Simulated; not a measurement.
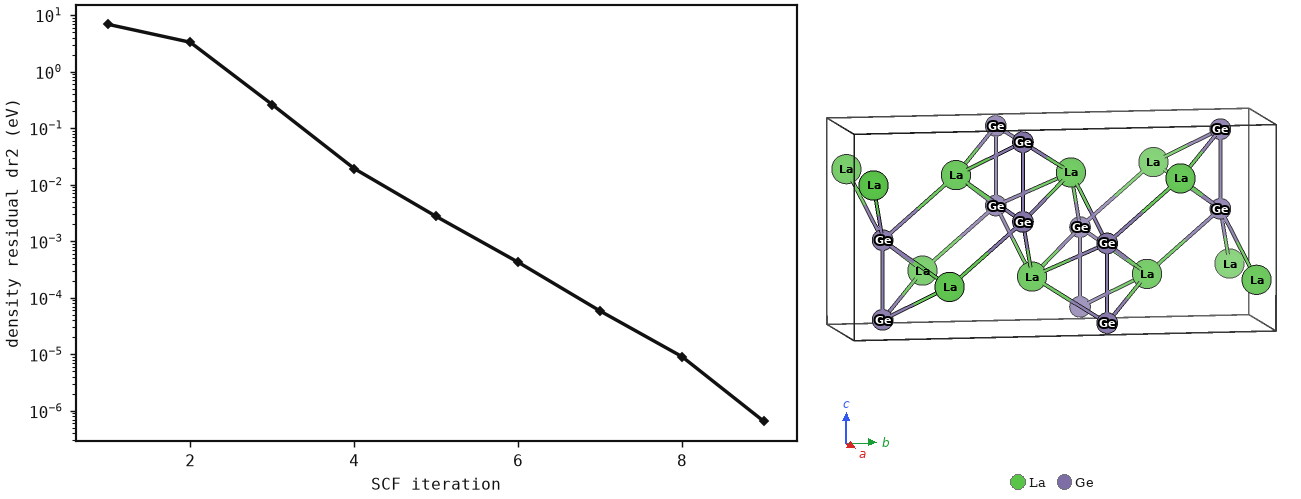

Beside the plot: the structure in its conventional cell.

The plot shows the SCF iterations of a calculation: density residual dr2.

LaGe (8 atoms in the cell), run with an electronic-structure code.

```
crystal:
  lattice:
    - [2.290618432, -6.9791947143, 0.0]
    - [2.290618432, 6.9791947143, 0.0]
    - [0.0, 0.0, 6.7466577208]
  atoms:
    - { symbol: La, position: [0.9539267849, 0.0460732151, 0.75] }
    - { symbol: La, position: [0.0460732151, 0.9539267849, 0.25] }
    - { symbol: La, position: [0.7736112524, 0.2263887476, 0.25] }
    - { symbol: La, position: [0.2263887476, 0.7736112524, 0.75] }
    - { symbol: Ge, position: [0.5998140013, 0.4001859987, 0.5569351028] }
    - { symbol: Ge, position: [0.4001859987, 0.5998140013, 0.0569351028] }
    - { symbol: Ge, position: [0.4001859987, 0.5998140013, 0.4430648972] }
    - { symbol: Ge, position: [0.5998140013, 0.4001859987, 0.9430648972] }
basis:
  ecutwfc: 500
  ecutrho_ratio: 4
kpoints:
  mp_grid: { grid: [8, 8, 4] }
hamiltonian:
  xc: r2scan
  pseudopotentials: { kind: paw_fr }
scf:
  occupations: { method: gaussian, width: 0.025 }
output:
  forces: true
  stress: true
magnetization:
  noncollinear: true
  spin_orbit: true
```

Run as:
```bash
dft run input.yaml --threads 4 --pin off --max-ram 8192MiB --backend cpu --events-out ev --progress --plain --runs-dir out
```

> Was self-consistency reached?

It was still iterating, at step 9, when the time limit ended it. The residual is still falling at the last step (down to 7 × 10⁻⁷).

Run time: the run behind this (8 atoms in its input) was stopped at its time limit after 3.4 min of wall time on 4 threads of Arm Neoverse V1, with a peak memory of 4.8 GiB. The host was shared with other jobs. The program was a development build.
